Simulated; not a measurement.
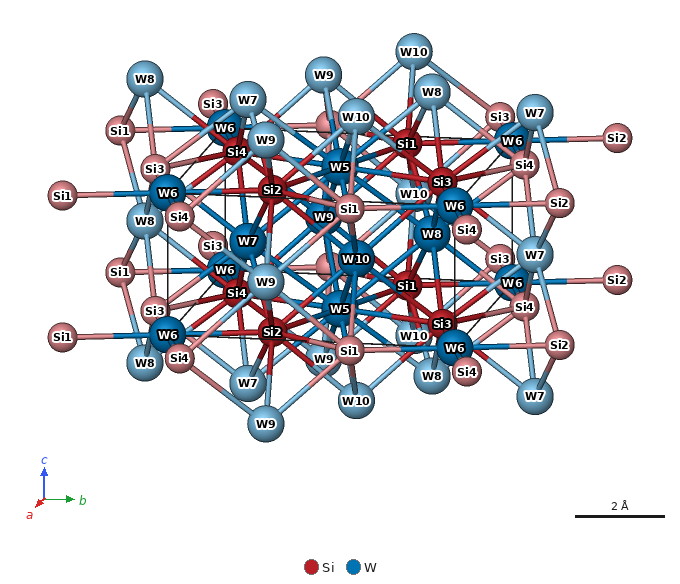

Figure 1. The input geometry of run A (ball-and-stick view of the cell of the calculation, seen slightly off an axis; neighbours outside the cell are drawn fainter; atoms are numbered from 1 in the order of the input).

## Two runs on W$_{3}$Si$_{2}$

System: W$_{3}$Si$_{2}$ (10 atoms in the cell).
Method of run A: DFT PBEsol, scalar-relativistic, plane waves, PAW, no spin polarisation.

The structure derives from a Materials Project entry. Text and figures count atoms from 1; the logs count them from 0 in places.

Input, run A:
```yaml
crystal:
  lattice:
    - [6.582437603, 0.0, 0.0]
    - [0.0, 6.582437603, 0.0]
    - [0.0, 0.0, 3.2749106436]
  atoms:
    - { symbol: Si, position: [0.1113312498, 0.6568253722, 0.0] }
    - { symbol: Si, position: [0.8886687502, 0.3431746278, 0.0] }
    - { symbol: Si, position: [0.6568253722, 0.8886687502, 0.0] }
    - { symbol: Si, position: [0.3431746278, 0.1113312498, 0.0] }
    - { symbol: W, position: [0.5, 0.5, 0.0] }
    - { symbol: W, position: [0.0, 0.0, 0.0] }
    - { symbol: W, position: [0.6168883554, 0.2028269482, 0.5] }
    - { symbol: W, position: [0.3831116446, 0.7971730518, 0.5] }
    - { symbol: W, position: [0.2028269482, 0.3831116446, 0.5] }
    - { symbol: W, position: [0.7971730518, 0.6168883554, 0.5] }
basis:
  ecutwfc: 420
kpoints:
  mp_grid: { grid: [6, 6, 12] }
hamiltonian:
  xc: pbesol
scf:
  occupations: { method: gaussian, width: 0.15 }
output:
  forces: true
  stress: true
  eigenvalues: true
```

Launched with:
```bash
dft run input.yaml --threads 2 --pin off --max-ram 5120MiB --backend cpu --events-out ev --progress --plain --runs-dir out
```

Hardware: 2 threads of AMD EPYC (Zen 3), 189 GiB of memory available, shared host.

Output, shortened to warnings, some set-up lines, iterations and results (run A):
```
Basis set: ecut = 420 eV, 2767 PW (Γ), exchange–correlation on 90×90×48 points (8 copies of the dense FFT grid, shifted against one another)
Symmetry: 8 space group operations
k-points: 77 of 432
Initial density: superposition of atomic densities (neutral atoms: chi_scale 0, normalization atom), corrected by the library's trained network
[...]
SCF iter   1: F=—  HF=-64024.481323 eV  |F-HF|=—  |Δ(HF+E_count)|=         —  Δρ=6.64e-3  dr2=9.43e-2  ethr=1.77e-3  ⟨swp⟩=6.0  Hψ=18309  notcnv=0
SCF iter   2: F=—  HF=-64024.469228 eV  |F-HF|=—  |Δ(HF+E_count)|=   1.21e-2  Δρ=3.82e-3  dr2=3.28e-2  ethr=9.43e-5  ⟨swp⟩=1.2  Hψ=5334  notcnv=0
SCF iter   3: F=—  HF=-64024.464110 eV  |F-HF|=—  |Δ(HF+E_count)|=   5.12e-3  Δρ=4.45e-4  dr2=4.23e-4  ethr=3.28e-5  ⟨swp⟩=2.0  Hψ=5540  notcnv=0
SCF iter   4: F=—  HF=-64024.463999 eV  |F-HF|=—  |Δ(HF+E_count)|=   1.12e-4  Δρ=1.10e-4  dr2=5.19e-5  ethr=4.23e-7  ⟨swp⟩=2.0  Hψ=6392  notcnv=0
SCF iter   5: F=—  HF=-64024.463892 eV  |F-HF|=—  |Δ(HF+E_count)|=   1.07e-4  Δρ=3.25e-5  dr2=2.05e-6  ethr=5.19e-8  ⟨swp⟩=2.0  Hψ=6029  notcnv=0
SCF iter   6: F=-64024.463891 eV  HF=-64024.463892 eV  |F-HF|=3.78e-8  |Δ(HF+E_count)|=   4.50e-7  Δρ=5.92e-6  dr2=7.15e-8  ethr=1.00e-10  ⟨swp⟩=10.1  Hψ=23048  notcnv=0
SCF 1 converged in 6 iterations: F = -64024.463891 eV  dr2 = 7.15e-8
SCF converged after 6 iterations
Free energy (F): -64024.463891 eV
Harris-Foulkes:  -64024.463892 eV  (|F-HF|=3.78e-8)
Internal energy: -64024.387680 eV  (E = F + TS)
E sigma→0 (E₀):  -64024.425786 eV
Entropy (-TS):   -0.076211 eV (-7.621 meV/atom)
Fermi energy:    19.442605 eV
--- Per-component energies (eV) ---
  E_band       = -546.481453
  E_kinetic    = 2905.145503
  E_local      = -5035.095014  (includes V_loc(G=0)·N_el)
  E_nonlocal   = 126.997335
  E_hartree    = 1936.637052
  E_xc         = -1825.054838
  E_vxc        = -1638.760728  (∫ρ·V_xc dr)
  E_paw        = -52616.222800  (= ΣΔE_a)
  E_vpaw       = -778.047630  (= ΣTr[D̂ρ^β])
  E_aug_tail   = -0.000362  (compensation charges beyond the density's cutoff)
  E_ewald      = -9518.251552
  E_core_change = 1.456996  (= ΣΔE_core)
  E_smearing   = -0.076211  (= −TS)
  E_closure    = 0.000000  (closes the sum)
  Σ components = -64024.463891   (vs F -64024.463891, Δ=0.00e0)
--- Forces (eV/Å), atoms counted from 1 ---
  atom   1  Si     0.27205033    -0.93251852     0.00000000
  atom   2  Si    -0.27205033     0.93251852     0.00000000
  atom   3  Si    -0.93251852    -0.27205033     0.00000000
  atom   4  Si     0.93251852     0.27205033     0.00000000
  atom   5  W      0.00000000    -0.00000000     0.00000000
  atom   6  W      0.00000000    -0.00000000     0.00000000
  atom   7  W      1.68311783    -1.92756257     0.00000000
  atom   8  W     -1.68311783     1.92756257     0.00000000
  atom   9  W     -1.92756257    -1.68311783     0.00000000
  atom  10  W      1.92756257     1.68311783     0.00000000
  max |Σ_I F_I| component: 6.66e-16 eV/Å
--- Stress (GPa, compression-positive) ---
       14.469051       0.000000       0.000000
       -0.000000      14.469051       0.000000
        0.000000       0.000000      -0.448023
  P = ⅓ Tr σ = 9.4967 GPa (94.967 kbar)
```

The input of run B differs as follows (lines with − go, lines with + come):
```diff
-    - { symbol: Si, position: [0.1113312498, 0.6568253722, 0.0] }
-    - { symbol: Si, position: [0.8886687502, 0.3431746278, 0.0] }
-    - { symbol: Si, position: [0.6568253722, 0.8886687502, 0.0] }
-    - { symbol: Si, position: [0.3431746278, 0.1113312498, 0.0] }
+    - { symbol: Si, position: [0.1426084589, 0.6255481631, 0.0] }
+    - { symbol: Si, position: [0.8573915411, 0.3744518369, 0.0] }
+    - { symbol: Si, position: [0.6255481631, 0.8573915411, 0.0] }
+    - { symbol: Si, position: [0.3744518369, 0.1426084589, 0.0] }
-    - { symbol: W, position: [0.6168883554, 0.2028269482, 0.5] }
-    - { symbol: W, position: [0.3831116446, 0.7971730518, 0.5] }
-    - { symbol: W, position: [0.2028269482, 0.3831116446, 0.5] }
-    - { symbol: W, position: [0.7971730518, 0.6168883554, 0.5] }
+    - { symbol: W, position: [0.675971138, 0.1437441656, 0.5] }
+    - { symbol: W, position: [0.324028862, 0.8562558344, 0.5] }
+    - { symbol: W, position: [0.1437441656, 0.324028862, 0.5] }
+    - { symbol: W, position: [0.8562558344, 0.675971138, 0.5] }
```

Predict how the results change.

With the same functional and potentials, run B lies 132.5 meV per atom lower. The pressure goes from 9.50 to 1.32 GPa. The largest force goes from 2.559 to 0.247 eV/Å. The SCF takes 7 iterations against 6.

Output, shortened to warnings, some set-up lines, iterations and results (run B):
```
Basis set: ecut = 420 eV, 2767 PW (Γ), exchange–correlation on 90×90×48 points (8 copies of the dense FFT grid, shifted against one another)
Symmetry: 8 space group operations
k-points: 77 of 432
Initial density: superposition of atomic densities (neutral atoms: chi_scale 0, normalization atom), corrected by the library's trained network
[...]
SCF iter   1: F=—  HF=-64025.810575 eV  |F-HF|=—  |Δ(HF+E_count)|=         —  Δρ=7.71e-3  dr2=1.32e-1  ethr=1.77e-3  ⟨swp⟩=6.1  Hψ=18162  notcnv=0
SCF iter   2: F=—  HF=-64025.794854 eV  |F-HF|=—  |Δ(HF+E_count)|=   1.57e-2  Δρ=4.26e-3  dr2=4.13e-2  ethr=1.32e-4  ⟨swp⟩=1.1  Hψ=5320  notcnv=0
SCF iter   3: F=—  HF=-64025.788807 eV  |F-HF|=—  |Δ(HF+E_count)|=   6.05e-3  Δρ=5.72e-4  dr2=8.62e-4  ethr=4.13e-5  ⟨swp⟩=2.0  Hψ=5279  notcnv=0
SCF iter   4: F=—  HF=-64025.788683 eV  |F-HF|=—  |Δ(HF+E_count)|=   1.23e-4  Δρ=1.52e-4  dr2=7.65e-5  ethr=8.62e-7  ⟨swp⟩=2.0  Hψ=6240  notcnv=0
SCF iter   5: F=—  HF=-64025.788701 eV  |F-HF|=—  |Δ(HF+E_count)|=   1.78e-5  Δρ=4.81e-5  dr2=5.05e-6  ethr=7.65e-8  ⟨swp⟩=2.2  Hψ=6519  notcnv=0
SCF iter   6: F=—  HF=-64025.788700 eV  |F-HF|=—  |Δ(HF+E_count)|=   1.13e-6  Δρ=7.72e-6  dr2=1.11e-7  ethr=5.05e-9  ⟨swp⟩=2.0  Hψ=6179  notcnv=0
SCF iter   7: F=-64025.788700 eV  HF=-64025.788700 eV  |F-HF|=4.63e-9  |Δ(HF+E_count)|=   1.38e-8  Δρ=1.93e-6  dr2=6.65e-9  ethr=1.00e-10  ⟨swp⟩=9.9  Hψ=17285  notcnv=0
SCF 1 converged in 7 iterations: F = -64025.788700 eV  dr2 = 6.65e-9
SCF converged after 7 iterations
Free energy (F): -64025.788700 eV
Harris-Foulkes:  -64025.788700 eV  (|F-HF|=4.63e-9)
Internal energy: -64025.717018 eV  (E = F + TS)
E sigma→0 (E₀):  -64025.752859 eV
Entropy (-TS):   -0.071682 eV (-7.168 meV/atom)
Fermi energy:    19.641936 eV
--- Per-component energies (eV) ---
  E_band       = -545.845646
  E_kinetic    = 2897.303036
  E_local      = -4582.723986  (includes V_loc(G=0)·N_el)
  E_nonlocal   = 125.599199
  E_hartree    = 1713.573864
  E_xc         = -1822.872911
  E_vxc        = -1635.937303  (∫ρ·V_xc dr)
  E_paw        = -52615.363692  (= ΣΔE_a)
  E_vpaw       = -777.232686  (= ΣTr[D̂ρ^β])
  E_aug_tail   = -0.000379  (compensation charges beyond the density's cutoff)
  E_ewald      = -9742.689144
  E_core_change = 1.456996  (= ΣΔE_core)
  E_smearing   = -0.071682  (= −TS)
  E_closure    = -0.000000  (closes the sum)
  Σ components = -64025.788700   (vs F -64025.788700, Δ=0.00e0)
--- Forces (eV/Å), atoms counted from 1 ---
  atom   1  Si    -0.00299100     0.01673935     0.00000000
  atom   2  Si     0.00299100    -0.01673935     0.00000000
  atom   3  Si     0.01673935     0.00299100     0.00000000
  atom   4  Si    -0.01673935    -0.00299100     0.00000000
  atom   5  W      0.00000000     0.00000000     0.00000000
  atom   6  W      0.00000000    -0.00000000     0.00000000
  atom   7  W     -0.08437376     0.23264263     0.00000000
  atom   8  W      0.08437376    -0.23264263     0.00000000
  atom   9  W      0.23264263     0.08437376     0.00000000
  atom  10  W     -0.23264263    -0.08437376     0.00000000
  max |Σ_I F_I| component: 5.55e-17 eV/Å
--- Stress (GPa, compression-positive) ---
        2.444957       0.000000       0.000000
       -0.000000       2.444957       0.000000
        0.000000       0.000000      -0.925152
  P = ⅓ Tr σ = 1.3216 GPa (13.216 kbar)
```

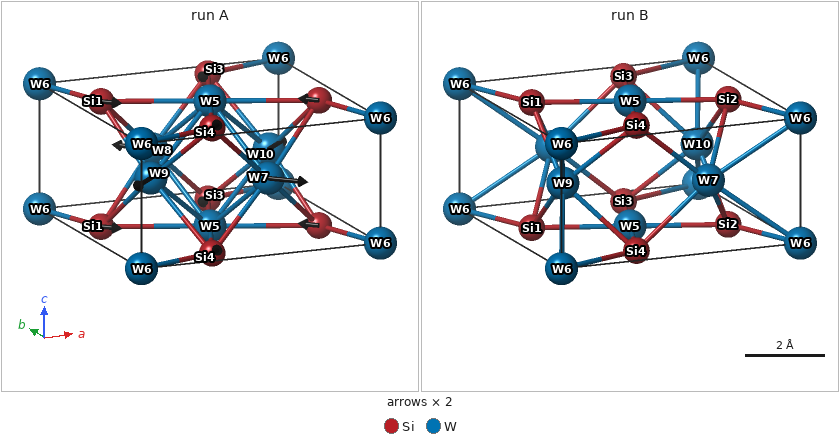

Figure 2. The two input geometries at one scale (ball-and-stick view of the cell of the calculation, seen slightly off an axis). The black arrows on the first give the shifts of the atoms relative to the cell, with their mean removed, magnified 2 times. The largest moves, 0.55 Å, are those of W7, W8, W9 and W10. By element the largest moves are W 0.55 Å, Si 0.29 Å. (The mean shift of all atoms is removed.) The cell stays as it was. Among the contacts that change: W6–W10 3.290 → 2.851 Å, W5–W10 2.665 → 3.086 Å, Si1–W5 2.759 → 2.493 Å, Si1–W6 2.375 → 2.638 Å.

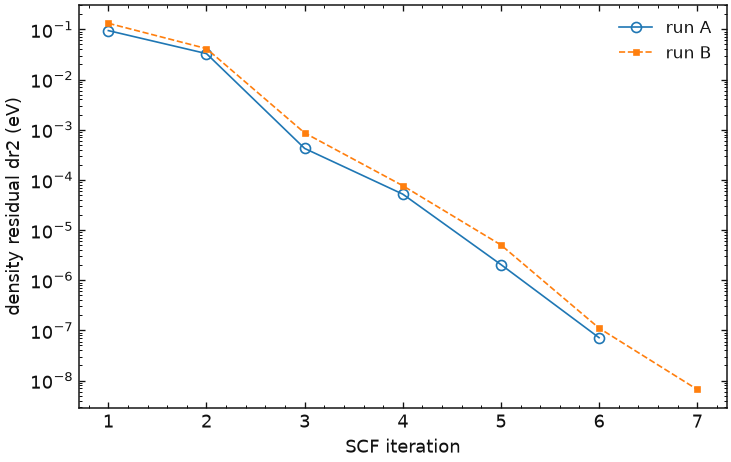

Figure 3. Convergence of the two runs: density residual dr2 against the SCF iteration. Run A takes 6 iterations in all, and run B takes 7.

The two runs side by side:

| quantity | run A | run B |
| --- | --- | --- |
| outcome | converged | converged |
| free energy per atom (eV) | −6402.4464 | −6402.5789 |
| energy per atom, smearing taken to zero (eV) | −6402.4426 | −6402.5753 |
| gap on the mesh (eV) | 0.00 | 0.00 |
| pressure (GPa) | 9.50 | 1.32 |
| largest force (eV/Å) | 2.559 | 0.247 |
| SCF iterations | 6 | 7 |
| irreducible k-points | 77 | 77 |
| plane waves at Γ | 2767 | 2767 |
| wall time (shared host) | 36 s | 48 s |

For both runs: Spin–orbit coupling is left out, which matters for W.
